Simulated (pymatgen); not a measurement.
# Cs₂AgBiBr₆: X-ray powder diffraction

Cs₂AgBiBr₆ (space group Fm3̄m, No. 225), a = 11.232 Å. The X-ray powder pattern was calculated from the crystal structure from 5° to 80° for Co Kα radiation (1.7903 Å) (kinematic theory, neutral, spherical atoms, B factors of 0.4 to 0.6 Å²). Lines under 0.5 % of the strongest are left out. Each line is drawn as a peak 0.30° wide.

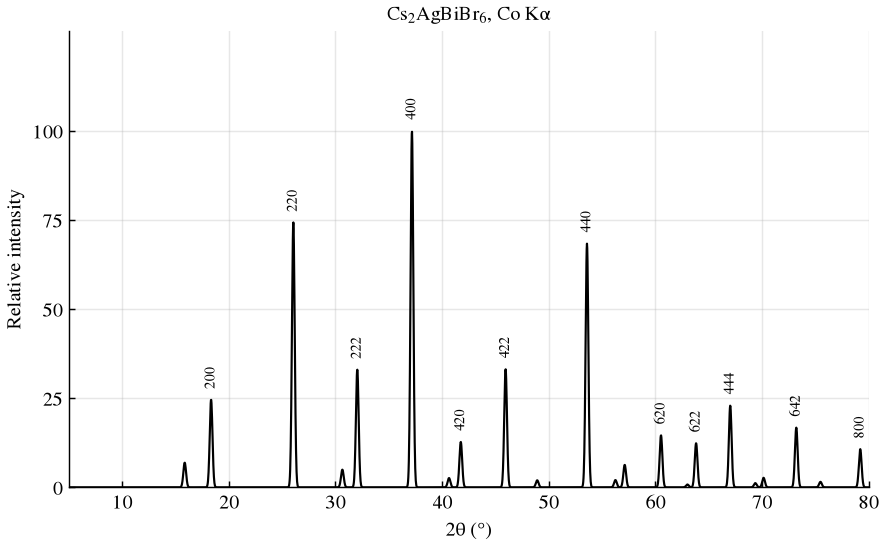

The highest line, (400), stands at 2θ = 37.18° (d = 2.808 Å). The next strongest, (220) at 26.05°, reaches 74 % of it. Towards low angles the pattern ends with (111) at 15.87°, from planes 6.485 Å apart. In a cubic cell a = d√(h² + k² + l²); (200) at 18.34° has d = 5.6161 Å and so gives a = 5.6161 × √4 = 11.232 Å.

The nine strongest lines:

| 2θ (°) | d (Å) | hkl | planes | relative intensity |
| --- | --- | --- | --- | --- |
| 18.34 | 5.616 | 200 | 6 | 25 |
| 26.05 | 3.971 | 220 | 12 | 74 |
| 32.05 | 3.243 | 222 | 8 | 33 |
| 37.18 | 2.808 | 400 | 6 | 100 |
| 45.96 | 2.293 | 422 | 24 | 33 |
| 53.59 | 1.986 | 440 | 12 | 68 |
| 60.53 | 1.776 | 620 | 24 | 15 |
| 67.03 | 1.621 | 444 | 8 | 23 |
| 73.22 | 1.501 | 642 | 48 | 17 |

Measured cost: 2 s on 1 thread of Arm Neoverse V1, shared host (pymatgen, X-ray powder pattern, Cs2AgBiBr6).
